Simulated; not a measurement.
# Relaxation around an O vacancy in Al₂O₃

An O vacancy in Al₂O₃, a crystal with space group R3̄c: charge state +2, in a supercell of 79 atoms. The atoms were relaxed with PBEsol.

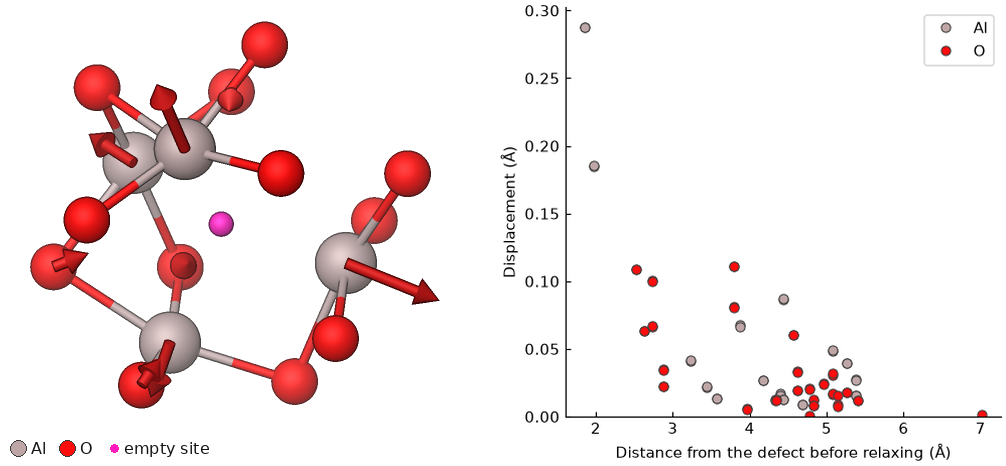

Left: the surroundings of the defect before relaxing, with arrows 5 times as long as the displacements. Right: how far each atom moves.

The nearest neighbours of the empty site are four Al. Their distance from it grows from 1.92 to 2.15 Å on average. The largest displacement is 0.29 Å; beyond 4.8 Å, half the shortest distance between a defect and its periodic image, no atom moves by more than 0.05 Å.

Run time: 49 s on 4 threads of Arm Neoverse V1, shared host (relaxation of atoms, PBEsol, Al32O47, 79 atoms, charge +2, k-mesh 1×1×1, cutoff 420 eV).
